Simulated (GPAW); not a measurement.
# How ZnSe (Stilleite) absorbs and reflects light

Wanted: where ZnSe (Stilleite) starts to absorb, how strongly, and its refractive index.

Method: DFT, LDA, plane-wave PAW (GPAW data sets), scalar-relativistic, RPA, optical limit, in GPAW 26.7.0.

## 1. The starting structure

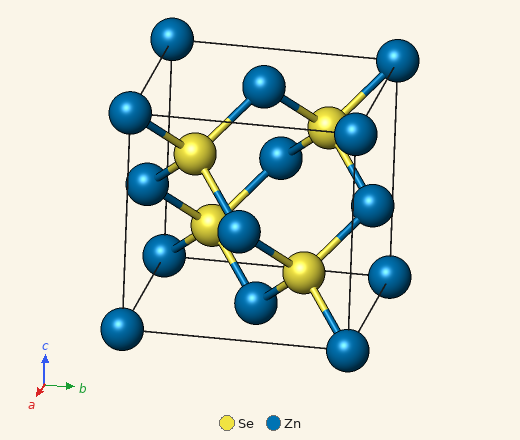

The starting structure, seen slightly off an axis (selenium yellow, zinc blue). This picture shows the conventional cell, with its axes. Bonds to atoms that aren't drawn are left out. Some periodic images of atoms are drawn too.

Coordinates:

```xyz
2
Lattice="0.0000 2.8338 2.8338 2.8338 0.0000 2.8338 2.8338 2.8338 0.0000" Properties=species:S:1:pos:R:3 pbc="T T T"
Se    4.2507    4.2507    4.2507
Zn    0.0000    0.0000    0.0000
```

## 2. Dielectric function, RPA

Transitions between filled and empty bands, summed over the zone, give the optical response, so mesh, band count and broadening shape it.

The induced potential is part of this response.

df.py reads:

```python
from gpaw.response.df import DielectricFunction

df = DielectricFunction('full.gpw', frequencies={'type': 'nonlinear', 'domega0': 0.03, 'omega2': 8},
                        ecut=50,
                        eta=0.15,
                        nbands=32,
                        txt='df.txt')
for direction in ['x', 'z']:
    df.get_dielectric_function(xc='RPA', direction=direction, filename=f'df_{direction}.csv')
```

Launch:

```
$ OMP_NUM_THREADS=1 python df.py
```

**Question.** What will these runs give for the electronic dielectric constant ε∞, mean over x, y and z (RPA); and main peak of Im epsilon, first axis?

At this level (LDA, RPA) ZnSe has ε∞ = 7.71 and n = 2.90 at 1550 nm, and Im ε peaks at 5.2 eV. Local fields change the static value along x from 8.45 to 7.71 (-9 %). Distinct maxima of Im ε, read by a parabola through the highest points, lie at 3.21 eV (7.6), 3.85 eV (8.4), 5.23 eV (11) and 5.56 eV (11).

| Quantity | Value |
| --- | --- |
| electronic dielectric constant ε∞, mean over x, y and z (by symmetry where fewer were run) (RPA) | 7.71 |
| main peak of Im epsilon, first axis | 5.23 eV |

Excitons and phonon-assisted transitions are missing; LDA gaps are as a rule too small, which pulls the onset down and ε∞ up. The sum runs over mesh points, so small or evenly spaced maxima can still be ripples of the mesh. In this version of GPAW the matrix elements of the optical limit are incomplete, which can lower ε − 1 by up to a tenth where first-row anions or d states rule, and shift it by more in d metals.

Measured cost of this study's runs, whether or not they are used above (GPAW, LDA, ZnSe, 2 atoms, cutoff 500 eV), all on 1 thread of Arm Neoverse V1, shared host:

| run | k-mesh | local-field cutoff | wall time |
| --- | --- | --- | --- |
| SCF | 7×7×7 | – | 8 s |
| states at fixed density | 11×11×11 | – | 98 s |
| dielectric function | 11×11×11 | 50 eV | 9.2 s |

Each time is that of one step. Some steps read the files of earlier runs, which need not all be listed here.

[Machine, clock and banner lines and Python warnings are left out of the logs.]

[Logs are printed without paths, hosts, clocks, repeated set-up lines and the standing remarks that a program may print on its own settings, such as how far it seeks lower states.]

[Hosts, paths, dates, database ids (printed as entryN), source tags and the programs' standing remarks are cut or masked in the printed files.]
